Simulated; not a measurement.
# Magnetic order in a calculation of GdCo₂B₂

GdCo₂B₂ (space group I4/mmm, No. 139). Collinear spins, PBEsol+U. Red arrows stand for moments up, blue ones for moments down; the arrows' direction in space is only a way to draw them. Other atoms are drawn small. Thin lines mark a cell that repeats in the calculation.

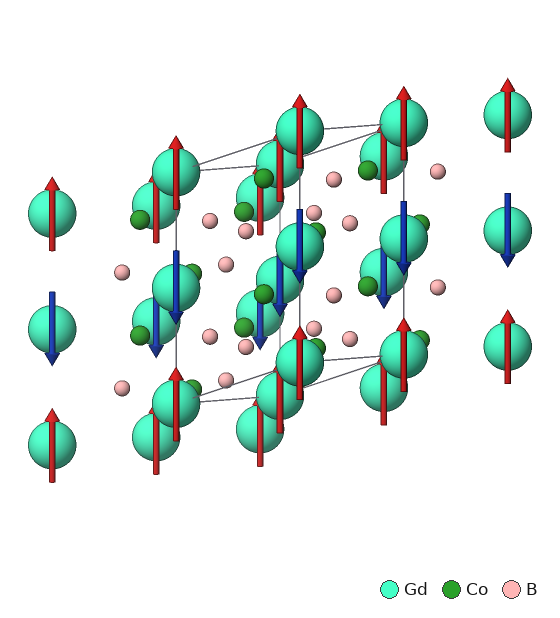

The Gd atoms carry 7.01 μB each, as the program attributes them to the atoms. Counted once each, as many moments point up as down, so the order is antiferromagnetic; the picture shows some atoms more than once. Seen from any one Gd atom, of the 4 Gd at 3.57 Å, 2 are parallel and 2 antiparallel; all four Gd at 5.05 Å are antiparallel; of the 8 Gd at 5.40 Å, 4 are parallel and 4 antiparallel. One run doesn't tell whether another order has a lower energy.

Run time: 95 s on 4 threads of Intel Xeon at 2.60GHz (Ice Lake), shared host (SCF, PBEsol+U, spin-polarised, GdCo2B2, 10 atoms, k-mesh 14×7×14, cutoff 420 eV).
